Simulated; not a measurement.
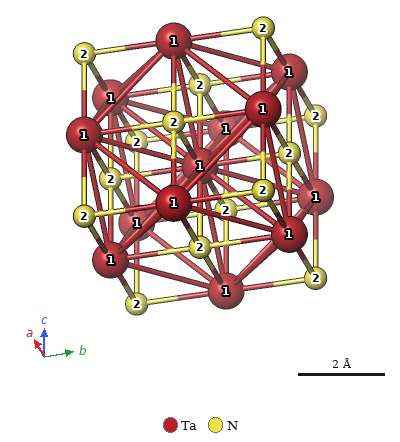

Fig. 1: The structure (ball-and-stick view of the cell 4 times as large as that of the calculation, set on its symmetry axes, seen at an oblique angle; atoms are numbered from 1 in the order of the input). An atom can appear more than once, as a periodic image.

## Run report: TaN, single-point calculation

The run: single-point calculation of TaN (Fm-3m, 2 atoms in the cell). Method and program: DFT, LDA, plane waves, PAW, spin-polarised.

The structure derives from an entry of the Crystallography Open Database. Figures and captions count atoms from 1; the log counts them from 0 in places.

Input:
```yaml
crystal:
  lattice:
    - [0.0, 2.1790013101, 2.1790013101]
    - [2.1790013101, 0.0, 2.1790013101]
    - [2.1790013101, 2.1790013101, 0.0]
  atoms:
    - { symbol: Ta, position: [0.5, 0.5, 0.5], spin: 2.0 }
    - { symbol: "N", position: [0.0, 0.0, 0.0] }
basis:
  ecutwfc: 420
  ecutrho_ratio: 4
kpoints:
  mp_grid: { grid: [10, 10, 10] }
hamiltonian:
  xc: lda
scf:
  occupations: { method: gaussian, width: 0.05 }
  convergence: { dr2_threshold: 1.0e-08 }
  initial_density: { chi_scale: 0.3 }
output:
  forces: true
  stress: true
  write_density: true
  write_potential: true
  elf: true
  volumetric_format: npy
magnetization:
  spin_polarized: true
```

Machine: 4 threads of Arm Neoverse V2, 24 GiB of memory available, shared host.

Run as:
```bash
dft run input.yaml --threads 4 --pin off --max-ram 8192MiB --backend cpu --events-out ev --progress --plain --runs-dir out
```

What the program printed:
```
Warning: output.stress: scf.convergence.dr2_threshold = 1e-8 eV is looser than the 2e-10 eV advised for a printed stress (1e-10 eV for each atom of the cell: 2). What an SCF threshold leaves in a stress goes as its square root, and in the free energy as the threshold itself, and one threshold admits the most on a small cell: of the crystals measured, under no hybrid functional and no lock of the moments, on runs that ended without the residual-converged pass, on stresses that held no estimate of that error, the worst erred by over 100 MPa in a component at 1e-7 eV an atom and by under 5 at 1e-10. Set scf.convergence.dr2_threshold to 2e-10 eV or tighter. The threshold is an SCF's pass mark: one that does not reach it within its budget of iterations ends unconverged, or closes short of it on a stop that the run arms, and scf.convergence.dr2_threshold's page says what that costs each kind of run
Engine: dft, aarch64-unknown-linux-gnu
Pseudopotentials: kind: paw
Pseudopotential: Ta, paw, valence charge 13, recommended cutoff 420 eV (normal), Ta.paw
Pseudopotential: N, paw, valence charge 5, recommended cutoff 420 eV (normal), N.paw
Functional definition: SPW92
  exchange = slater_x
  correlation = pw_c
Crystal: 2 atoms, lattice volume = 20.692 Å³
Basis set: ecut = 420 eV, 411 PW (Γ)
Bands: 14, of which v1, the nominal top of the filled ones, is band 9 counted from 1 (8 counted from 0)
Symmetry: 48 space group operations
Space group: Fm-3m (ITA 225), of the structure as read, at distance tolerance 2.7e-5 Å
Magnetic group: BNS 225.116 (UNI 1618), of the structure as read, at distance tolerance 2.7e-5 Å
k-points: 47 of 1000
Non-local potential: Ta, projectors of the file, l = 0: 3, l = 1: 2, l = 2: 2, l = 3: 1
Non-local potential: N, projectors of the file, l = 0: 2, l = 1: 2, l = 2: 1
PAW form: soft (Blöchl's): semilocal exchange-correlation on the pseudo side does not see the compensation charge
PAW frozen core: Ta, regenerated for the run's functional, and the local potential with it (the file was generated under x = pbe(κ = 0.804, μ = 0.2195149727645171), c = pbe(β = 0.06672455060314922))
PAW frozen core: N, regenerated for the run's functional, and the local potential with it (the file was generated under x = pbe(κ = 0.804, μ = 0.2195149727645171), c = pbe(β = 0.06672455060314922))
PAW one-centre angular grid: Ta, 590 points (default); XC on 64 Gauss nodes
PAW one-centre angular grid: N, 110 points (default); XC on 64 Gauss nodes
Initial density: superposition of atomic densities (chi_scale 0.3, normalization cell, long waves kept (reshape's long-wave potential 0.00 eV rms))
Starting moments: Σ|m| = 2 μB on 1 of 2 sites
Initial wavefunctions: pseudopotential atomic-orbital guess
Functional: x = slater, c = lda
SCF iter   1: F=—  HF=-10060.185576 eV  |F-HF|=—  |Δ(HF+E_count)|=         —  Δρ=1.20e-1 (↑9.21e-2 ↓1.20e-1)  dr2=7.40e0  dr2_m=5.94e-1  M=0.126 μB ∫|m|=0.145 μB  β_m=0.30  ethr=3.10e-3  ⟨swp⟩=6.1  Hψ=6744  notcnv=0
Mixer restart at iter 1: flushing history
preconditioner: auto → none  [metal: Δε(μ)=0.008 eV  Ē_g=11.619 eV  σ=0.050 eV  W_gap=0.09  n_scr=8 (ndim 8)  ℏωp=25.8 eV  f_vac=0.000  D(μ)=1.20/eV (n_scr^D=14)  sad-step TF]
SCF iter   2: F=—  HF=-10059.251486 eV  |F-HF|=—  |Δ(HF+E_count)|=   9.34e-1  Δρ=7.30e-2 (↑5.20e-2 ↓7.30e-2)  dr2=2.36e0  dr2_m=2.85e-1  M=0.135 μB ∫|m|=0.142 μB  β_m=0.50  ethr=3.10e-3  ⟨swp⟩=2.2  Hψ=2860  notcnv=0  defer=87
SCF iter   3: F=—  HF=-10058.711635 eV  |F-HF|=—  |Δ(HF+E_count)|=   5.40e-1  Δρ=1.38e-2 (↑1.16e-2 ↓1.38e-2)  dr2=1.11e-2  dr2_m=2.52e-2  M=0.031 μB ∫|m|=0.038 μB  β_m=0.75  ethr=3.10e-3  ⟨swp⟩=3.0  Hψ=2625  notcnv=0  defer=86
SCF iter   4: F=—  HF=-10058.718041 eV  |F-HF|=—  |Δ(HF+E_count)|=   6.41e-3  Δρ=2.88e-3 (↑2.43e-3 ↓2.88e-3)  dr2=3.41e-3  dr2_m=1.79e-4  M=-0.001 μB ∫|m|=0.003 μB  β_m=0.70  ethr=6.15e-5  ⟨swp⟩=2.1  Hψ=2971  notcnv=0  defer=90
SCF iter   5: F=—  HF=-10058.716877 eV  |F-HF|=—  |Δ(HF+E_count)|=   1.16e-3  Δρ=4.80e-4 (↑4.80e-4 ↓2.76e-4)  dr2=7.47e-5  dr2_m=1.44e-5  M=0.000 μB ∫|m|=0.002 μB  β_m=0.85  ethr=1.89e-5  ⟨swp⟩=2.0  Hψ=1975  notcnv=0  defer=90
SCF iter   6: F=—  HF=-10058.717017 eV  |F-HF|=—  |Δ(HF+E_count)|=   1.41e-4  Δρ=1.33e-4 (↑4.14e-5 ↓1.33e-4)  dr2=2.93e-6  dr2_m=6.36e-7  M=0.000 μB ∫|m|=0.000 μB  β_m=0.91  ethr=4.15e-7  ⟨swp⟩=2.0  Hψ=1801  notcnv=0  defer=90
SCF iter   7: F=—  HF=-10058.717017 eV  |F-HF|=—  |Δ(HF+E_count)|=   2.67e-7  Δρ=1.91e-5 (↑1.32e-5 ↓1.91e-5)  dr2=7.97e-8  dr2_m=3.60e-8  M=0.000 μB ∫|m|=0.000 μB  β_m=0.88  ethr=1.63e-8  ⟨swp⟩=2.1  Hψ=1813  notcnv=0  defer=90
SCF iter   8: F=—  HF=-10058.717017 eV  |F-HF|=—  |Δ(HF+E_count)|=   2.28e-8  Δρ=4.69e-6 (↑4.69e-6 ↓1.52e-6)  dr2=2.23e-9  dr2_m=1.39e-9  M=-0.000 μB ∫|m|=0.000 μB  β_m=0.94  ethr=4.43e-10  ⟨swp⟩=2.0  Hψ=2067  notcnv=0  defer=90
SCF iter   9: F=—  HF=-10058.717017 eV  |F-HF|=—  |Δ(HF+E_count)|=  2.46e-10  Δρ=4.86e-7 (↑4.86e-7 ↓2.96e-7)  dr2=1.87e-11  dr2_m=2.54e-11  M=-0.000 μB ∫|m|=0.000 μB  β_m=0.94  ethr=1.24e-11  ⟨swp⟩=1.5  Hψ=1582  notcnv=0  defer=90
SCF iter  10: F=-10058.717017 eV  HF=-10058.717017 eV  |F-HF|=5.46e-12  |Δ(HF+E_count)|=  9.09e-12  Δρ=5.10e-8 (↑2.52e-8 ↓5.10e-8)  dr2=3.19e-13  dr2_m=2.04e-13  M=-0.000 μB ∫|m|=0.000 μB  ethr=1.00e-12  ⟨swp⟩=8.4  Hψ=6568  notcnv=0
SCF 1 converged in 10 iterations: F = -10058.717017 eV  dr2 = 3.19e-13
  greatest PAW one-centre occupation: 1.000 electrons in one spin orbital (limit 2), on the Ta atom at site 0 (counted from 0), in its partial waves of l = 0
```

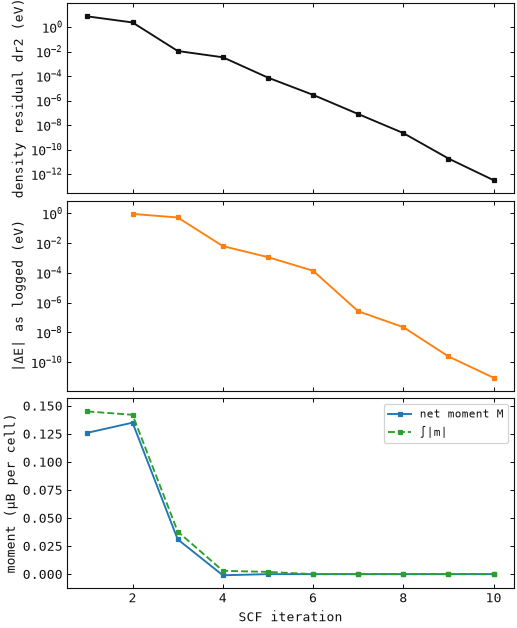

Fig. 2: Convergence of the self-consistent field: density residual dr2, size of the energy change and magnetic moment against the SCF iteration. The residual falls at every step. The net moment goes from 0.1 to 0.0 μB per cell, and ∫|m| falls to zero.

```
WARN: the starting moments were not kept: the SCF closed with an absolute magnetisation of 2.5e-7 μB, where they sum to 2 μB in size (1 site). That is at most 0.1 of that sum. Measured as dr2_m measures the in/out step, that magnetisation stands 2.5e-14 eV from none, at or under the dr2_threshold of 1.0e-8 eV: it is no larger than a step whose dr2_m would equal this threshold. The system may hold no moment; this SCF shows only that its start led to no more than that. To try another start: raise the starting moments (crystal.atoms[].spin, magnetization.per_species, magnetization.initial_magnetization, or on a non-collinear deck that types none of these the spinor_matrix: blocks that start its atoms; where the total moment is fixed, keep their sum and leave initial_magnetization as it is; typed ones take the place of any that the run laid by itself, positive ones on a crystal's lanthanoids without a Hubbard term where scf.initial_density.shell_occupations: [] is typed) or, if the notice of its spin-set hold's release reads "site moments contracting" or "site moments show no strong build", lengthen the hold (scf.mixing.spin_hold: { on: { confirm: 4 } }). Each may lead to a state that holds a moment. A second SCF, from the converged charge density, with the starting moments and any scf.initial_density.shell_occupations laid on it anew, would have followed, and was not run: the deck does not ask for one (magnetization.retry_lost_moments is false, the default). To let it run, set magnetization.retry_lost_moments: true and run the deck again, where that key's refused combinations let it; where memory then withholds it, that run's warning says so.
SCF converged after 10 iterations
Magnetization: -0.0000 μB (9.0000 up, 9.0000 down)
Absolute magnetization: 0.0000 μB (∫|ρ↑−ρ↓|, with the PAW one-centre terms)
Spin contamination: 0.0000 ħ² per cell (⟨S²⟩ above its minimum at these occupations)
Per-site moments (μB) at R_I (Å): [(-5.273556397651084e-8, 0.8988380404162499), (-1.235576496774391e-7, 0.8988380404162499)]
Free energy (F): -10058.717017 eV
Harris-Foulkes:  -10058.717017 eV  (|F-HF|=5.46e-12)
Internal energy: -10058.715853 eV  (E = F + TS)
E sigma→0 (E₀):  -10058.716435 eV
Entropy (-TS):   -0.001165 eV (-0.582 meV/atom)
Fermi energy:    21.998602 eV
--- Per-component energies (eV) ---
  E_band       = -39.539141
  E_kinetic    = 502.771254
  E_local      = -571.258267  (includes V_loc(G=0)·N_el)
  E_nonlocal   = 67.413181
  E_hartree    = 191.815723
  E_xc         = -278.532396
  E_vxc        = -282.946046  (∫ρ·V_xc dr)
  E_paw        = -8267.745009  (= ΣΔE_a)
  E_vpaw       = -139.150946  (= ΣTr[D̂ρ^β])
  E_aug_tail   = 0.000237  (compensation charges beyond the density's cutoff)
  E_ewald      = -1703.519523
  E_core_change = 0.338947  (= ΣΔE_core)
  E_smearing   = -0.001165  (= −TS)
  E_closure    = -0.000000  (closes the sum)
  Σ components = -10058.717017   (vs F -10058.717017, Δ=0.00e0)
--- Forces (eV/Å), atoms counted from 1 ---
  atom   1  Ta     0.00000000     0.00000000    -0.00000000
  atom   2  N     -0.00000000     0.00000000    -0.00000000
  max |Σ_I F_I| component: 3.66e-29 eV/Å
--- Stress (GPa, compression-positive) ---
       -2.596985       0.000000       0.000000
       -0.000000      -2.596985      -0.000000
        0.000000      -0.000000      -2.596985
  P = ⅓ Tr σ = -2.5970 GPa (-25.970 kbar)
--- Band table (eV; the first three rows and the last of 94) ---
  k-point 0 ↑: bands = ["-47.4276", "-13.6602", "-13.6602", "-13.6602", "3.1295", "18.1205", "18.1205", "18.1205", "19.7552", "19.7552", "19.7552", "21.9748", "21.9748", "23.8705"]
  k-point 1 ↑: bands = ["-47.4214", "-13.7585", "-13.6690", "-13.6690", "3.3845", "16.9954", "17.3290", "17.3290", "20.1286", "20.1286", "20.2273", "22.9408", "22.9408", "24.5438"]
  k-point 2 ↑: bands = ["-47.4052", "-14.0078", "-13.6917", "-13.6917", "4.0802", "15.1380", "16.0844", "16.0844", "20.8159", "20.9701", "20.9701", "24.9065", "24.9065", "25.9648"]
  k-point 46 ↓: bands = ["-47.3411", "-14.3030", "-14.1507", "-14.0026", "5.0550", "14.5986", "15.1338", "15.2028", "20.6201", "22.9107", "25.6578", "26.0159", "26.8535", "31.6192"]
```

File rho_z.tsv:
```
# z_ang	rho[e/angstrom^3]	rho_spin[e/angstrom^3]
# format = dft-planar-average/11
# lattice	0.000000000	2.179001310	2.179001310
# lattice	2.179001310	0.000000000	2.179001310
# lattice	2.179001310	2.179001310	0.000000000
# sites	2
# site	73	2.179001310	2.179001310	2.179001310
# site	7	0.000000000	0.000000000	0.000000000
0.000000	7.756513e-1	-8.205573e-8
0.128399	7.662625e-1	-8.098049e-8
0.256798	7.385507e-1	-7.714445e-8
0.385197	7.007677e-1	-6.979557e-8
0.513596	6.749866e-1	-5.955485e-8
0.641994	6.864275e-1	-4.828136e-8
0.770393	7.463677e-1	-3.806230e-8
0.898792	8.451222e-1	-3.079949e-8
1.027191	9.578716e-1	-2.802876e-8
1.155590	1.057489e0	-3.008946e-8
1.283989	1.126774e0	-3.528372e-8
1.412388	1.163340e0	-4.040209e-8
1.540787	1.174065e0	-4.249306e-8
1.669185	1.163340e0	-4.040209e-8
1.797584	1.126774e0	-3.528372e-8
1.925983	1.057489e0	-3.008946e-8
2.054382	9.578716e-1	-2.802876e-8
2.182781	8.451222e-1	-3.079949e-8
2.311180	7.463677e-1	-3.806230e-8
2.439579	6.864275e-1	-4.828136e-8
2.567978	6.749866e-1	-5.955485e-8
2.696377	7.007677e-1	-6.979557e-8
2.824775	7.385507e-1	-7.714445e-8
2.953174	7.662625e-1	-8.098049e-8
```

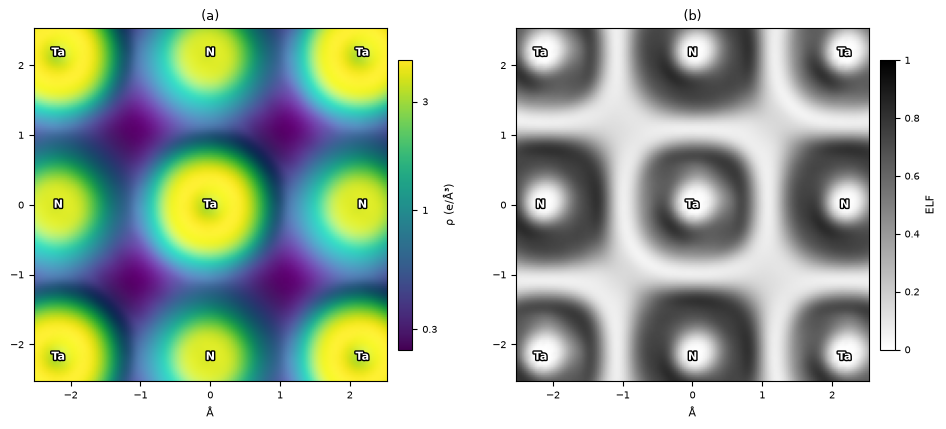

Fig. 3: (a) valence electron density; (b) electron localisation function on the (010) plane of the conventional cell. Atoms in the plane: Ta and N. Ta–N (2.18 Å): the density is about 0.57 e/Å³ at the midpoint; the ELF is about 0.15 at the midpoint (no shared pair; the contact is polar). Ta–Ta (3.08 Å): ρ is about 0.24 e/Å³ halfway; the ELF is about 0.20 at the midpoint (no localised pair between them). Away from the nuclei the density in this plane falls to 0.24 e/Å³ at its lowest. The strong features right at Ta lie inside the PAW spheres (semicore, d or f shells) and say nothing about bonding. The fields are those of the smooth PAW valence density.

Results in brief:

```csv
quantity,value
outcome,converged
space group (tolerance 0.01 Å),Fm-3m (225)
electrons treated,18
free energy,−10058.7170 eV
Fermi energy,21.999 eV
net moment of the cell,0.00 μB
integrated absolute moment,0.00 μB
pressure,−2.60 GPa
largest force (length of the vector),under 0.001 eV/Å
wall time,0.87 s (CPU time 2.7 s)
peak memory,0.22 GiB
```

Settings chosen away from the usual ones: scf.convergence.dr2_threshold = 1e-08, hamiltonian.xc = "lda", scf.initial_density.chi_scale = 0.3. The program warns: some starting moments were not kept; the SCF threshold is looser than advised for the printed stress. Spin–orbit coupling is left out, which matters for Ta.
